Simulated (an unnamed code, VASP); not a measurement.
## KTaO3 in two plane-wave programs

Wanted: the spread between two codes on one cell, functional and k mesh.

Calculated with the unnamed code; plane waves, with VASP 6.6.1 beside it; single point at PBEsol.

### 1. Set-up

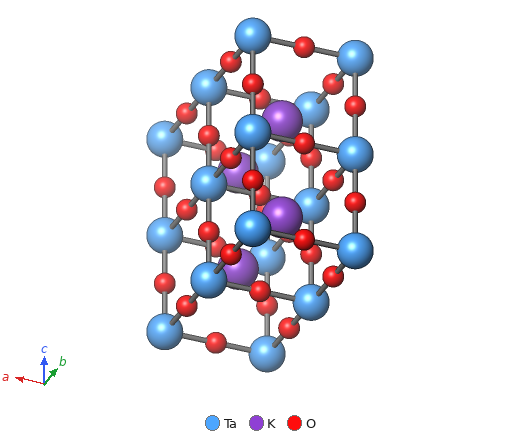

The starting structure, seen from a free direction (tantalum blue, potassium purple, oxygen red). 1×2×2 cells are drawn. Some periodic images of atoms are drawn too.

Coordinates:

```cif
data_structure
_symmetry_space_group_name_H-M 'P 1'
_symmetry_Int_Tables_number 1
_cell_length_a 3.9883
_cell_length_b 3.9883
_cell_length_c 3.9883
_cell_angle_alpha 90.000
_cell_angle_beta 90.000
_cell_angle_gamma 90.000
_cell_volume 63.44
loop_
_atom_site_label
_atom_site_type_symbol
_atom_site_fract_x
_atom_site_fract_y
_atom_site_fract_z
_atom_site_occupancy
Ta1 Ta 0.00000 0.00000 0.00000 1
K2 K 0.50000 0.50000 0.50000 1
O3 O 0.00000 0.00000 0.50000 1
O4 O 0.00000 0.50000 0.00000 1
O5 O 0.50000 0.00000 0.00000 1
```

### 2. VASP: single point, PBEsol

A single point gives forces, pressure and levels at one fixed geometry, so differences don't come from the geometry; what else differs is listed under the comparison.

Lines of VASP's logs that name or quote its potential files are left out.

File INCAR:

```
SYSTEM = KTaO3
PREC = Accurate
ENCUT = 520
EDIFF = 1E-05
NELM = 100
ISMEAR = 0
SIGMA = 0.05
LREAL = .FALSE.
ALGO = Normal
GGA = PS
NBANDS = 25
LORBIT = 11
LWAVE = .FALSE.
LCHARG = .FALSE.
KPAR = 4
```

File POSCAR:

```
KTaO3
1.0
    3.9883000000      0.0000000000      0.0000000000
    0.0000000000      3.9883000000      0.0000000000
    0.0000000000      0.0000000000      3.9883000000
Ta K O
1 1 3
Direct
    0.0000000000      0.0000000000      0.0000000000
    0.5000000000      0.5000000000      0.5000000000
    0.0000000000      0.0000000000      0.5000000000
    0.0000000000      0.5000000000      0.0000000000
    0.5000000000      0.0000000000      0.0000000000
```

File KPOINTS:

```
Automatic mesh
0
Gamma
6 6 6
0 0 0
```

Potentials, in the order of the species: Ta_pv, K_sv and O (PBE family, release 64).

On the command line:

```sh
mpirun -np 4 vasp_std
```

Numbers of over 12 decimals in the logs are rounded to 6 here.

Log:

```text
[banner, memory and clock lines left out]
running    4 mpi-ranks, on    1 nodes
 distrk:  each k-point on    1 cores,    4 groups
 distr:  one band on    1 cores,    1 groups

 POSCAR found type information on POSCAR TaK O
 POSCAR found :  3 types and       5 ions
|                                                                             |
|               ----> ADVICE to this user running VASP <----                  |
|                                                                             |
|     You enforced a specific xc type in the INCAR file but a different       |
|     [... a line on the potential file left out ...]
|     I HOPE YOU KNOW WHAT YOU ARE DOING!                                     |
|                                                                             |

 LDA part: xc-table for (Slater+PW92), standard interpolation
 POSCAR, INCAR and KPOINTS ok, starting setup
 FFT: planning ... GRIDC
 FFT: planning ... GRID_SOFT
 FFT: planning ... GRID
 WAVECAR not read
 entering main loop
       N       E                     dE             d eps       ncg     rms          rms(c)
DAV:   1     0.324911721679E+03    0.32491E+03   -0.21271E+04  1000   0.152E+03
DAV:   2    -0.313850684876E+02   -0.35630E+03   -0.34689E+03  1174   0.425E+02
DAV:   3    -0.500506500917E+02   -0.18666E+02   -0.18596E+02  1413   0.962E+01
DAV:   4    -0.507299793697E+02   -0.67933E+00   -0.67850E+00  1664   0.117E+01
DAV:   5    -0.507334948715E+02   -0.35155E-02   -0.35151E-02  1333   0.861E-01    0.339E+01
DAV:   6    -0.431621638106E+02    0.75713E+01   -0.35672E+01  1317   0.407E+01    0.137E+01
DAV:   7    -0.429998504046E+02    0.16231E+00   -0.21584E+00  1247   0.919E+00    0.917E+00
DAV:   8    -0.429330734369E+02    0.66777E-01   -0.39274E-01  1337   0.523E+00    0.218E+00
DAV:   9    -0.429204687622E+02    0.12605E-01   -0.31612E-02  1289   0.136E+00    0.307E-01
DAV:  10    -0.429192127132E+02    0.12560E-02   -0.10583E-02  1397   0.699E-01    0.573E-02
DAV:  11    -0.429192280164E+02   -0.15303E-04   -0.73020E-04  1358   0.175E-01    0.312E-02
DAV:  12    -0.429192481827E+02   -0.20166E-04   -0.32857E-05  1189   0.485E-02    0.567E-03
DAV:  13    -0.429192474093E+02    0.77346E-06   -0.50700E-06   815   0.194E-02
   1 F= -.42919247E+02 E0= -.42919247E+02  d E =-.852041E-13
```

From OUTCAR (step 2):

```text
ion  position               nearest neighbor table
   1  0.000  0.000  0.000-   3 1.99   4 1.99   5 1.99   3 1.99   4 1.99   5 1.99   2 3.45   2 3.45
                             2 3.45   2 3.45   2 3.45   2 3.45   2 3.45   2 3.45
   2  0.500  0.500  0.500-   3 2.82   4 2.82   5 2.82   4 2.82   5 2.82   3 2.82   5 2.82   5 2.82
                             3 2.82   4 2.82   4 2.82   3 2.82   1 3.45   1 3.45   1 3.45   1 3.45
   3  0.000  0.000  0.500-   1 1.99   1 1.99   2 2.82   2 2.82   2 2.82   2 2.82
   4  0.000  0.500  0.000-   1 1.99   1 1.99   2 2.82   2 2.82   2 2.82   2 2.82
   5  0.500  0.000  0.000-   1 1.99   1 1.99   2 2.82   2 2.82   2 2.82   2 2.82

  LATTYP: Found a simple cubic cell.
 ALAT       =     3.9883000000

 Subroutine GETGRP returns: Found 48 space group operations
 (whereof 48 operations were pure point group operations)

The static configuration has the point symmetry O_h .

 Found     20 irreducible k-points:

   k-points           NKPTS =     20   k-points in BZ     NKDIM =     20   number of bands    NBANDS=     25

   dimension x,y,z NGX =    30 NGY =   30 NGZ =   30
   dimension x,y,z NGXF=    60 NGYF=   60 NGZF=   60

   ENCUT  =  520.0 eV  38.22 Ry    6.18 a.u.   7.42  7.42  7.42*2*pi/ulx,y,z

   NELECT =      38.0000    total number of electrons

 k-points in reciprocal lattice and weights: Automatic mesh
   0.00000000  0.00000000  0.00000000       0.005
   0.16666667  0.00000000  0.00000000       0.028
   0.33333333  0.00000000  0.00000000       0.028
   0.50000000  0.00000000  0.00000000       0.014
   0.16666667  0.16666667  0.00000000       0.056
   0.33333333  0.16666667  0.00000000       0.111
   0.50000000  0.16666667  0.00000000       0.056
   0.33333333  0.33333333  0.00000000       0.056
   0.50000000  0.33333333  0.00000000       0.056
[...]
0.50000000  0.50000000  0.33333333       0.028
   0.50000000  0.50000000  0.50000000       0.005

 average (electrostatic) potential at core
       1 -40.4782       2 -32.5415       3 -71.8658       4 -71.8658       5 -71.8658

 E-fermi :   1.9003

 k-point     1 :       0.0000    0.0000    0.0000
  band No.  band energies     occupation
    ...
     15       0.5888      2.00000
     16       0.5888      2.00000
     17       1.0395      2.00000
     18       1.0395      2.00000
     19       1.0395      2.00000
     20       3.7443      0.00000
     21       3.7443      0.00000
     22       3.7443      0.00000
     23       8.1061      0.00000
     24       8.4186      0.00000
    ...

 k-point     2 :       0.1667    0.0000    0.0000
  band No.  band energies     occupation
    ...
     15       0.1793      2.00000
     16       0.3526      2.00000
     17       0.4624      2.00000
     18       0.9239      2.00000
     19       0.9239      2.00000
     20       3.7836      0.00000
     21       4.5593      0.00000
     22       4.5593      0.00000
     23       8.4329      0.00000
     24       8.5470      0.00000
    ...

 k-point     3 :       0.3333    0.0000    0.0000
  band No.  band energies     occupation
    ...
     15      -0.4451      2.00000
     16      -0.3019      2.00000
     17       0.2265      2.00000
     18       0.8402      2.00000
     19       0.8402      2.00000
     20       3.8648      0.00000
     21       5.9519      0.00000
     22       5.9519      0.00000
     23       8.4523      0.00000
     24       9.4560      0.00000
    ...

  Total        0.1211468      0.1211468      0.1211468      0.0000000      0.0000000     -0.0000000
  in kB        3.0595610      3.0595610      3.0595610      0.0000000      0.0000000     -0.0000000
  external PRESSURE =       3.0595610 kB  Pullay stress =       0.0000000 kB

  energy-cutoff  :      520.00
  volume of cell :       63.44
      direct lattice vectors                 reciprocal lattice vectors
     3.988300000  0.000000000  0.000000000     0.250733395  0.000000000  0.000000000
     0.000000000  3.988300000  0.000000000     0.000000000  0.250733395  0.000000000
     0.000000000  0.000000000  3.988300000     0.000000000  0.000000000  0.250733395

 POSITION                                       TOTAL-FORCE (eV/Angst)
 -----------------------------------------------------------------------------------
      0.00000      0.00000      0.00000         0.000000      0.000000      0.000000
      1.99415      1.99415      1.99415         0.000000      0.000000      0.000000
      0.00000      0.00000      1.99415         0.000000      0.000000      0.000000
      0.00000      1.99415      0.00000         0.000000      0.000000      0.000000
      1.99415      0.00000      0.00000         0.000000      0.000000      0.000000
 -----------------------------------------------------------------------------------
    total drift:                                0.000000     -0.000000      0.000000

  FREE ENERGIE OF THE ION-ELECTRON SYSTEM (eV)
  ---------------------------------------------------
  free  energy   TOTEN  =       -42.9192474093 eV

  energy  without entropy=      -42.9192474093  energy(sigma->0) =      -42.91924741

 total charge
# of ion       s       p       d       tot
------------------------------------------
    1        0.348   6.360   2.073   8.782
    2        1.960   5.586   0.049   7.596
    3        1.558   3.501   0.000   5.059
    4        1.558   3.501   0.000   5.059
    5        1.558   3.501   0.000   5.059
--------------------------------------------------
tot          6.982  22.450   2.122  31.554

[... 3 further parts left out ...]
```

The run ends at a pressure of 0.31 GPa.

### 3. The unnamed code: single point, PBEsol

The unnamed code runs on its default PAW (the set named soft_2) files.

The same cell, functional, mesh and smearing now go to the unnamed code, which takes its cutoff from its data sets.

File input.yaml:

```yaml
crystal:
  lattice:
    - [3.9883, 0.0, 0.0]
    - [0.0, 3.9883, 0.0]
    - [0.0, 0.0, 3.9883]
  atoms:
    - { symbol: Ta, position: [0.0, 0.0, 0.0] }
    - { symbol: K, position: [0.5, 0.5, 0.5] }
    - { symbol: O, position: [0.0, 0.0, 0.5] }
    - { symbol: O, position: [0.0, 0.5, 0.0] }
    - { symbol: O, position: [0.5, 0.0, 0.0] }
hamiltonian:
  xc: pbesol
  pseudopotentials: { kind: paw }
kpoints:
  mp_grid: { grid: [6, 6, 6] }
scf:
  occupations: { method: gaussian, width: 0.05 }
  n_extra_bands: 5
output:
  forces: true
  stress: true
  eigenvalues: true
  write_density: true
  write_potential: true
  elf: true
  volumetric_format: npy
```

On the command line:

```sh
dft run input.yaml --threads 2 --pin off --max-ram 4608MiB --backend cpu --events-out ev --progress --plain --runs-dir out
```

Log:

```text
scf.n_extra_bands = 5 over 20 filled bands (N_el = 40.0): the run solves 25 bands
Engine: dft, aarch64-unknown-linux-gnu
Pseudopotentials: kind: paw
Pseudopotential: Ta, paw, valence charge 13, recommended cutoff 420 eV (normal), Ta.paw
Pseudopotential: K, paw, valence charge 9, recommended cutoff 420 eV (normal), K.paw
Pseudopotential: O, paw, valence charge 6, recommended cutoff 420 eV (normal), O.paw
Functional definition: PBEsol
  exchange = pbesol_x
  correlation = pbesol_c
Crystal: 5 atoms, lattice volume = 63.440 Å³
Basis set: ecut = 420 eV, 1237 PW (Γ), exchange–correlation on 54×54×54 points (8 copies of the dense FFT grid, shifted against one another)
Bands: 25, of which v1, the nominal top of the filled ones, is band 20 counted from 1 (19 counted from 0)
Symmetry: 48 space group operations
Space group: Pm-3m (ITA 221), of the structure as read, at distance tolerance 4.0e-5 Å
k-points: 20 of 216
Non-local potential: Ta, projectors of the file, l = 0: 3, l = 1: 2, l = 2: 2, l = 3: 1
Non-local potential: K, projectors of the file, l = 0: 3, l = 1: 2, l = 2: 2
Non-local potential: O, projectors of the file, l = 0: 2, l = 1: 2, l = 2: 1
PAW form: soft (Blöchl's): semilocal exchange-correlation on the pseudo side does not see the compensation charge
PAW frozen core: Ta, regenerated for the run's functional, and the local potential with it (the file was generated under x = pbe(κ = 0.804, μ = 0.219515), c = pbe(β = 0.066725))
PAW frozen core: K, regenerated for the run's functional, and the local potential with it (the file was generated under x = pbe(κ = 0.804, μ = 0.219515), c = pbe(β = 0.066725))
PAW frozen core: O, regenerated for the run's functional, and the local potential with it (the file was generated under x = pbe(κ = 0.804, μ = 0.219515), c = pbe(β = 0.066725))
PAW one-centre angular grid: Ta, 590 points (default); XC on 64 Gauss nodes
PAW one-centre angular grid: K, 110 points (default); XC on 64 Gauss nodes
PAW one-centre angular grid: O, 110 points (default); XC on 64 Gauss nodes
Initial density: superposition of atomic densities (neutral atoms: chi_scale 0, normalization atom), corrected by the library's trained network
Initial wavefunctions: pseudopotential atomic-orbital guess
Functional: x = pbesol(κ = 0.804, μ = 0.123457), c = pbesol(β = 0.046)
SCF iter   1: F=—  HF=-13011.109908 eV  |F-HF|=—  |Δ(HF+E_count)|=         —  Δρ=1.73e-2  dr2=1.64e-1  ethr=1.77e-3  ⟨swp⟩=6.2  Hψ=2446  notcnv=0
preconditioner: auto → Resta (q_TF=auto, 2.526 Å⁻¹)  ε∞=4.8  [insulator: Δε(μ)=1.861 eV  Ē_g=13.041 eV  σ=0.050 eV  W_gap=1.00  n_scr=18 (ndim 8)  ℏωp=25.5 eV  f_vac=0.012  D(μ)=0.00/eV (n_scr^D=0)  ε∞_Penn≈4.8]
SCF iter   2: F=—  HF=-13011.073726 eV  |F-HF|=—  |Δ(HF+E_count)|=   3.62e-2  Δρ=4.66e-3  dr2=9.94e-3  ethr=4.09e-4  ⟨swp⟩=2.0  Hψ=958  notcnv=0  defer=19
SCF iter   3: F=—  HF=-13011.071524 eV  |F-HF|=—  |Δ(HF+E_count)|=   2.20e-3  Δρ=1.29e-3  dr2=8.20e-4  ethr=2.48e-5  ⟨swp⟩=2.0  Hψ=779  notcnv=0  defer=20
SCF iter   4: F=—  HF=-13011.071525 eV  |F-HF|=—  |Δ(HF+E_count)|=   4.42e-7  Δρ=2.02e-4  dr2=2.27e-5  ethr=2.05e-6  ⟨swp⟩=2.5  Hψ=907  notcnv=0  defer=20
SCF iter   5: F=—  HF=-13011.071019 eV  |F-HF|=—  |Δ(HF+E_count)|=   5.06e-4  Δρ=3.73e-5  dr2=1.56e-6  ethr=5.68e-8  ⟨swp⟩=2.8  Hψ=983  notcnv=0  defer=20
SCF iter   6: F=—  HF=-13011.071020 eV  |F-HF|=—  |Δ(HF+E_count)|=   3.16e-7  Δρ=1.52e-5  dr2=2.05e-7  ethr=3.89e-9  ⟨swp⟩=2.7  Hψ=877  notcnv=0  defer=20
SCF iter   7: F=-13011.071020 eV  HF=-13011.071020 eV  |F-HF|=9.09e-10  |Δ(HF+E_count)|=   8.15e-8  Δρ=2.46e-6  dr2=2.88e-9  ethr=2.50e-10  ⟨swp⟩=12.3  Hψ=3401  notcnv=0
SCF 1 converged in 7 iterations: F = -13011.071020 eV  dr2 = 2.88e-9
  greatest PAW one-centre occupation: 1.000 electrons in one spin orbital (limit 2), on the Ta atom at site 0 (counted from 0), in its partial waves of l = 0
SCF converged after 7 iterations
Free energy (F): -13011.071020 eV
Harris-Foulkes:  -13011.071020 eV  (|F-HF|=9.09e-10)
Internal energy: -13011.071020 eV  (E = F + TS)
E sigma→0 (E₀):  -13011.071020 eV
Fermi energy:    9.711918 eV
--- Per-component energies (eV) ---
  E_band       = -256.036123
  E_kinetic    = 1142.952625
  E_local      = -2220.765223  (includes V_loc(G=0)·N_el)
  E_nonlocal   = 174.984863
  E_hartree    = 773.448056
  E_xc         = -569.291152
  E_vxc        = -648.360246  (∫ρ·V_xc dr)
  E_paw        = -9491.497589  (= ΣΔE_a)
  E_vpaw       = -251.750261  (= ΣTr[D̂ρ^β])
  E_aug_tail   = 0.007388  (compensation charges beyond the density's cutoff)
  E_ewald      = -2821.337382
  E_core_change = 0.427395  (= ΣΔE_core)
  E_smearing   = -0.000000  (= −TS)
  E_closure    = -0.000000  (closes the sum)
  Σ components = -13011.071020   (vs F -13011.071020, Δ=0.00e0)
--- Forces (eV/Å), atoms counted from 1 ---
  atom   1  Ta    -0.00000000     0.00000000    -0.00000000
  atom   2  K      0.00000000    -0.00000000     0.00000000
  atom   3  O      0.00000000     0.00000000    -0.00000000
  atom   4  O      0.00000000    -0.00000000     0.00000000
  atom   5  O     -0.00000000    -0.00000000    -0.00000000
  max |Σ_I F_I| component: 1.95e-29 eV/Å
--- Stress (GPa, compression-positive) ---
       -0.457850       0.000000       0.000000
        0.000000      -0.457850       0.000000
        0.000000       0.000000      -0.457850
  P = ⅓ Tr σ = -0.4579 GPa (-4.579 kbar)
--- Band table (eV; the first three rows and the last of 20) ---
  k-point 0: bands = [... 16 lower, 7.5809, 8.0336, 8.0336, 8.0336, 10.7767, 10.7767, 10.7767, 15.0991, ... 1 higher]
  k-point 1: bands = [... 16 lower, 7.3487, 7.4546, 7.9191, 7.9191, 10.8159, 11.5847, 11.5847, 15.4617, ... 1 higher]
  k-point 2: bands = [... 16 lower, 6.6958, 7.2202, 7.8357, 7.8357, 10.8971, 12.9716, 12.9716, 15.4817, ... 1 higher]
  k-point 19: bands = [... 16 lower, 4.7182, 8.6471, 8.6471, 8.6471, 15.1299, 15.1299, 15.1299, 17.4459, ... 1 higher]
```

It took 1.6 s on 2 threads of Arm Neoverse V1, shared host; peak memory 0.32 GiB.

The run ends at a pressure of -0.46 GPa.

### 4. Comparison

Known differences besides the PAW data sets themselves: the data sets hold 40 valence electrons in the unnamed code (default PAW (the set named soft_2) files) and 38 in VASP; the cutoff is 420 eV in the unnamed code and 520 eV in VASP; the unnamed code makes its cores anew for this functional, VASP keeps those of its PBE data sets; VASP leaves aspherical gradient terms in its spheres out (LASPH is not set), the unnamed code keeps them. Total energies have different zeros and are not compared.

Both answers:

```
              quantity  unnamed  VASP  difference
        pressure (GPa)   -0.46   0.31       -0.76
gap on the k mesh (eV)   2.130  2.081      +0.048
```

The unnamed code's pressure holds a Pulay correction of 0.60 GPa; VASP's holds none.

### 5. Outcome

```yaml
difference_in_gap_on_the_k_mesh_single_point_pbesol: 0.048 eV
difference_in_pressure_single_point_pbesol: -0.76 GPa
```

The difference in pressure is -0.76 GPa (single point, PBEsol), within the 1 GPa picked in this series as the mark of a large difference. Differences of this kind measure data sets and numerical settings, not the functional's error against experiment.

[Lines on the potential files, build, host, timing and source positions are cut from VASP's logs without a mark.]

[Logs are printed without paths, hosts, clocks, repeated set-up lines and the standing remarks that a program may print on its own settings, such as how far it seeks lower states.]

[Hosts, paths, dates, database ids (printed as entryN), source tags and the programs' standing remarks are cut or masked in the printed files.]
